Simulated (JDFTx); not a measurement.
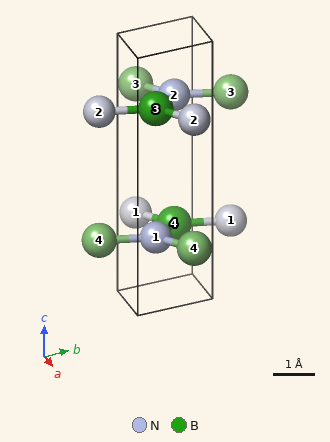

Fig. 1: The structure as given in the input (ball-and-stick view of the cell of the calculation, seen slightly off an axis; neighbours outside the cell are drawn fainter; atoms are numbered from 1 in the order of the input). An atom can appear more than once, as a periodic image.

Single-point calculation, with input and output: BN

The run: single-point calculation of BN (P6₃/mmc, 4 atoms in the cell). Method and program: Kohn-Sham DFT of a periodic cell, PBEsol, PseudoDojo-SR-PBEsol-0.4.1-standard, no spin polarisation (JDFTx 1.7.0 (patched build)).

The structure derives from an entry of the Crystallography Open Database.

**Input**
```
lattice \
    4.7209893936    -2.3604946968     0.0000000000 \
    0.0000000000     4.0884967459     0.0000000000 \
    0.0000000000     0.0000000000    12.5396556452
coords-type Lattice
ion N      0.6666666667     0.3333333333     0.2500000000 1
ion N      0.3333333333     0.6666666667     0.7500000000 1
ion B      0.6666666667     0.3333333333     0.7500000000 1
ion B      0.3333333333     0.6666666667     0.2500000000 1

ion-species pseudo/N.upf
ion-species pseudo/B.upf
elec-cutoff 42 336
elec-ex-corr gga-PBEsol
kpoint-folding 12 12 4
elec-smearing Fermi 0.0018374661
elec-n-bands 14
electronic-SCF nIterations 100 energyDiffThreshold 1e-09
electronic-minimize nIterations 30 energyDiffThreshold 1e-7
converge-empty-states yes
forces-output-coords Cartesian

dump-name run.$VAR
dump End Ecomponents EigStats BandEigs Kpoints Forces Stress ElecDensity
```

Machine: 1 thread of Arm Neoverse V1, 24 GiB of memory available, shared host.

Launch command:
```bash
jdftx -c 1 -i BN.in -o BN.out
```

**What the program printed**
```
*************** JDFTx 1.7.0 (patched build) ***************

Input parsed successfully to the following command list (including defaults):
[... the input with its defaults ...]

---------- Setting up symmetries ----------

Found 24 point-group symmetries of the bravais lattice
Found 24 space-group symmetries with basis
Applied RMS atom displacement 2.72566e-10 bohrs to make symmetries exact.

---------- Initializing the Grid ----------
R =
[      4.72099     -2.36049            0  ]
[            0       4.0885            0  ]
[            0            0      12.5397  ]
unit cell volume = 242.037
G =
[     1.3309   0.768398         -0  ]
[          0     1.5368          0  ]
[          0         -0   0.501065  ]
Minimum fftbox size, Smin = [  40  40  104  ]
Chosen fftbox size, S = [  40  40  108  ]

---------- Initializing tighter grid for wavefunction operations ----------
R =
[      4.72099     -2.36049            0  ]
[            0       4.0885            0  ]
[            0            0      12.5397  ]
unit cell volume = 242.037
G =
[     1.3309   0.768398         -0  ]
[          0     1.5368          0  ]
[          0         -0   0.501065  ]
Minimum fftbox size, Smin = [  28  28  76  ]
Chosen fftbox size, S = [  28  28  80  ]

---------- Exchange Correlation functional ----------
Initalized PBEsol GGA exchange.
Initalized PBEsol GGA correlation.

---------- Setting up pseudopotentials ----------
Width of ionic core gaussian charges (only for fluid interactions / plotting) set to 0

Reading pseudopotential file 'pseudo/N.upf':
  'N' pseudopotential, 'PBESOL' functional
  Generated using ONCVPSP code by D. R. Hamann
  5 valence electrons, 2 orbitals, 4 projectors, 1001 radial grid points, with lMax = 1
    2S    l: 0   occupation:  2.0   eigenvalue: -0.678237
    2P    l: 1   occupation:  3.0   eigenvalue: -0.258576
  Core radius for overlap checks: 1.31 bohrs.

Reading pseudopotential file 'pseudo/B.upf':
  'B' pseudopotential, 'PBESOL' functional
  Generated using ONCVPSP code by D. R. Hamann
  3 valence electrons, 2 orbitals, 4 projectors, 1001 radial grid points, with lMax = 1
    2S    l: 0   occupation:  2.0   eigenvalue: -0.344017
    2P    l: 1   occupation:  1.0   eigenvalue: -0.130657
  Core radius for overlap checks: 1.18 bohrs.

Initialized 2 species with 4 total atoms.

Folded 1 k-points by 12x12x4 to 576 k-points.

---------- Setting up k-points, bands, fillings ----------
Reduced to 57 k-points under symmetry.
Computing the number of bands and number of electrons
Calculating initial fillings.
nElectrons:  16.000000   nBands: 14   nStates: 57

----- Setting up reduced wavefunction bases (one per k-point) -----
average nbasis = 3146.984 , ideal nbasis = 3146.663

---------- Setting up ewald sum ----------
Optimum gaussian width for ewald sums = 1.973305 bohr.
Real space sum over 1183 unit cells with max indices [  6  6  3  ]
Reciprocal space sum over 2783 terms with max indices [  5  5  11  ]

---------- Allocating electronic variables ----------
Initializing wave functions:  linear combination of atomic orbitals
N pseudo-atom occupations:   s ( 2 )  p ( 3 )
B pseudo-atom occupations:   s ( 2 )  p ( 1 )
	FillingsUpdate:  mu: +0.284255496  nElectrons: 16.000000
LCAOMinimize: Iter:   0  F: -25.5212596239270368  |grad|_K:  4.916e-03  alpha:  1.000e+00
	FillingsUpdate:  mu: +0.229791273  nElectrons: 16.000000
LCAOMinimize: Iter:   1  F: -25.6084520832467817  |grad|_K:  5.405e-04  alpha:  3.785e-01  linmin: -5.227e-01  cgtest:  9.466e-01
LCAOMinimize: Encountered beta<0, resetting CG.
[... 6 lines of inner loops ...]
LCAOMinimize: Iter:   4  F: -25.6094866388870841  |grad|_K:  3.350e-07  alpha:  4.355e-01  linmin: -2.316e-05  cgtest: -3.080e-05
	FillingsUpdate:  mu: +0.219605521  nElectrons: 16.000000
LCAOMinimize: Iter:   5  F: -25.6094866397180816  |grad|_K:  7.336e-09  alpha:  8.994e-01  linmin:  6.688e-03  cgtest: -1.665e-02
LCAOMinimize: Converged (|Delta F|<1.000000e-06 for 2 iters).

-------- Electronic minimization -----------
Will mix electronic density at each iteration.
	FillingsUpdate:  mu: +0.219605521  nElectrons: 16.000000
	FillingsUpdate:  mu: +0.210609411  nElectrons: 16.000000
SCF: Cycle:  0   F: -25.776582041815789   dF: -1.671e-01   |Residual|: 1.389e-01   |deigs|: 6.786e-02
	FillingsUpdate:  mu: +0.219947947  nElectrons: 16.000000
SCF: Cycle:  1   F: -25.782905401652396   dF: -6.323e-03   |Residual|: 7.348e-02   |deigs|: 1.816e-02
	FillingsUpdate:  mu: +0.227606632  nElectrons: 16.000000
SCF: Cycle:  2   F: -25.785344090278549   dF: -2.439e-03   |Residual|: 1.005e-02   |deigs|: 1.635e-02
	FillingsUpdate:  mu: +0.228176501  nElectrons: 16.000000
SCF: Cycle:  3   F: -25.785380954498176   dF: -3.686e-05   |Residual|: 5.568e-03   |deigs|: 3.594e-03
	FillingsUpdate:  mu: +0.229152276  nElectrons: 16.000000
SCF: Cycle:  4   F: -25.785394843670300   dF: -1.389e-05   |Residual|: 1.271e-03   |deigs|: 1.816e-03
	FillingsUpdate:  mu: +0.229311816  nElectrons: 16.000000
SCF: Cycle:  5   F: -25.785396302354702   dF: -1.459e-06   |Residual|: 5.632e-04   |deigs|: 4.736e-04
	FillingsUpdate:  mu: +0.229379575  nElectrons: 16.000000
SCF: Cycle:  6   F: -25.785396614507643   dF: -3.122e-07   |Residual|: 1.131e-04   |deigs|: 1.449e-04
	FillingsUpdate:  mu: +0.229370711  nElectrons: 16.000000
SCF: Cycle:  7   F: -25.785396689232218   dF: -7.472e-08   |Residual|: 4.876e-05   |deigs|: 9.251e-05
	FillingsUpdate:  mu: +0.229372036  nElectrons: 16.000000
SCF: Cycle:  8   F: -25.785396715462777   dF: -2.623e-08   |Residual|: 4.735e-05   |deigs|: 7.207e-05
	FillingsUpdate:  mu: +0.229368309  nElectrons: 16.000000
SCF: Cycle:  9   F: -25.785396724996385   dF: -9.534e-09   |Residual|: 1.482e-05   |deigs|: 5.644e-05
	FillingsUpdate:  mu: +0.229368434  nElectrons: 16.000000
SCF: Cycle: 10   F: -25.785396728432538   dF: -3.436e-09   |Residual|: 1.297e-05   |deigs|: 5.096e-05
	FillingsUpdate:  mu: +0.229368499  nElectrons: 16.000000
SCF: Cycle: 11   F: -25.785396729769651   dF: -1.337e-09   |Residual|: 1.275e-05   |deigs|: 3.697e-05
	FillingsUpdate:  mu: +0.229368136  nElectrons: 16.000000
SCF: Cycle: 12   F: -25.785396730217776   dF: -4.481e-10   |Residual|: 2.316e-05   |deigs|: 4.520e-05
	FillingsUpdate:  mu: +0.229368899  nElectrons: 16.000000
SCF: Cycle: 13   F: -25.785396730517888   dF: -3.001e-10   |Residual|: 2.421e-06   |deigs|: 5.702e-05
SCF: Converged (|Delta E|<1.000000e-09 for 2 iters).

Setting wave functions to eigenvectors of Hamiltonian
Converging empty states (this may take a while):
EmptyStates: None of the convergence criteria satisfied.
|deigs|: 2.384e-03

# Stress tensor in Cartesian coordinates [Eh/a0^3]:
[ -0.000115017            0            0  ]
[            0 -0.000115017            0  ]
[            0            0  -3.1896e-05  ]

# Ionic positions in lattice coordinates:
ion N   0.666666666666667   0.333333333333333   0.250000000000000 1
ion N   0.333333333333333   0.666666666666667   0.750000000000000 1
ion B   0.666666666666667   0.333333333333333   0.750000000000000 1
ion B   0.333333333333333   0.666666666666667   0.250000000000000 1

# Forces in Cartesian coordinates:
force N  -0.000000000000000  -0.000000000000000   0.000000000000000 1
force N   0.000000000000000  -0.000000000000000   0.000000000000000 1
force B  -0.000000000000000  -0.000000000000000   0.000000000000000 1
force B  -0.000000000000000  -0.000000000000000   0.000000000000000 1

# Energy components:
   Eewald =      -18.3721330742730160
       EH =        8.1363089963504880
     Eloc =      -24.4502612514024058
      Enl =       -2.1608633697799648
      Exc =       -8.5907184394590903
 Exc_core =        0.9537890015764759
       KE =       18.6984814064696252
-------------------------------------
     Etot =      -25.7853967305178884
       TS =        0.0000000000000002
-------------------------------------
        F =      -25.7853967305178884

IonicMinimize: Iter:   0  F: -25.785396730517888  |grad|_K:  1.133e-36
IonicMinimize: Converged (|grad|_K<1.000000e-04).

#--- Lowdin population analysis ---
# oxidation-state N -0.377 -0.377
# oxidation-state B +0.430 +0.430

Dumping 'run.eigStats' ...
	eMin: -0.481023 at state 0 ( [ +0.000000 +0.000000 +0.000000 ] spin 0 )
	HOMO: +0.172690 at state 56 ( [ +0.333333 +0.333333 +0.500000 ] spin 0 )
	mu  : +0.229368
	LUMO: +0.327336 at state 18 ( [ +0.000000 +0.500000 +0.000000 ] spin 0 )
	eMax: +0.732109 at state 9 ( [ +0.000000 +0.250000 +0.000000 ] spin 0 )
	HOMO-LUMO gap: +0.154646
	Optical gap  : +0.169683 at state 56 ( [ +0.333333 +0.333333 +0.500000 ] spin 0 )
WARNING: the last solve of the electrons (or of bands or displaced states from it) ended unconverged.
Done!
```

**Results in brief**

| quantity | value |
| --- | --- |
| outcome | converged |
| space group (tolerance 0.01 Å) | P6₃/mmc (194) |
| electrons treated | 16 |
| free energy | −701.6564 eV |
| gap on the k-point mesh | 4.21 eV |
| pressure | 2.57 GPa |
| largest force (length of the vector) | under 0.001 eV/Å |
| wall time | 2.2 min |
| peak memory | 0.18 GiB |

Notes on the run: WARNING: the last solve of the electrons (or of bands or displaced states from it) ended unconverged.
